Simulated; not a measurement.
## Sb (R-3m, 2 atoms in the cell): free strain along a against strain, fitted and tested on a withheld row

System: Sb (R-3m, 2 atoms in the cell), 2 Sb in the cell. From the study “Sb (R-3m, 2 atoms in the cell) under uniaxial strain along c”.

Method: DFT LDA, scalar-relativistic, plane waves, PAW; PAW set soft_1. Settings shared by all rows: cutoff 420 eV, 12×12×12 k-mesh. Spin-orbit coupling is left out, which can matter for the heavy elements here. The PAW files were made for PBE; the program adapts parts of them to the functional of the run, but their partial waves stay those of PBE, an approximation that was not tested in this session. Only the zone centre was solved, so an instability at another wavevector cannot show here.

Stress is positive in compression; energies are extrapolated to zero smearing, and E0 is that at rest; the edges not held and the atoms are relaxed in each cell; all runs use 12×12×12 k points and Methfessel-Paxton smearing of 0.2 eV.

Computed values, one withheld:

```
strain (%)  free strain along a (%)
        -4                    0.926
        -3                    0.676
        -2                        ?
        -1                    0.219
         0                    0.000
         1                   -0.214
         2                   -0.431
         3                   -0.656
         4                   -0.886
```

Choose a law, fit it, and give the withheld free strain along a (strain = -2 %).

**Law.** A free edge answers a strain in proportion at first, so a cubic holds the ratio and its change. In symbols, y = c0 + c1 x + c2 x² + c3 x³, both in %, with free strain along a in %.

**Fit.** Least squares on 8 rows gives c0 = 6.7209e-4, c1 = -0.21586, c2 = 0.0011728 and c3 = -6.6716e-4.

```
strain (%)  computed      fit  computed − fit
        -4     0.926   0.9256          0.0004
        -3     0.676   0.6768         -0.0008
        -1     0.219   0.2184          0.0006
         0     0.000   0.0007         -0.0007
         1    -0.214  -0.2147          0.0007
         2    -0.431  -0.4317          0.0007
         3    -0.656  -0.6544         -0.0016
         4    -0.886  -0.8867          0.0007
```

At zero strain the ratio is −c1 = 0.216, the Poisson ratio for this pair of directions.

**Prediction.** At strain = -2 % the law predicts 0.4424 %. The computed value is 0.445 %, 0.0026 above the prediction (0.6 % of it). The row lies between fitted rows, so this is an interpolation. The miss is 3 times the rms residual of the fit, 0.0009.

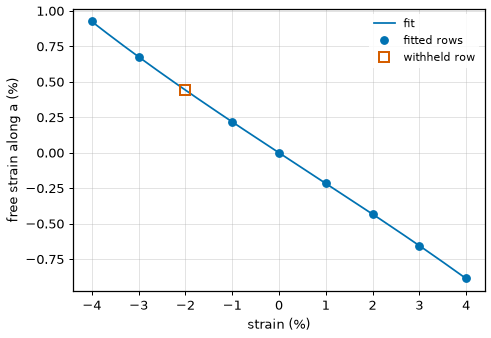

The rows, the fitted law and the withheld row.

Measured cost of this study's runs, whether or not they are used above (LDA, Sb, 2 atoms, k-mesh 12×12×12, cutoff 420 eV), all on 4 threads of Intel Xeon at 2.50GHz (Skylake/Cascade Lake), shared host:

| run | runs | wall time |
| --- | --- | --- |
| cell relaxation | 10 | 25 to 93 s each |
| DFPT phonons | 9 | 69 to 91 s each |

[Logs are printed without paths, hosts, clocks, repeated set-up lines and the standing remarks that a program may print on its own settings, such as how far it seeks lower states.]

[Hosts, paths, dates, database ids (printed as entryN), source tags and the programs' standing remarks are cut or masked in the printed files.]
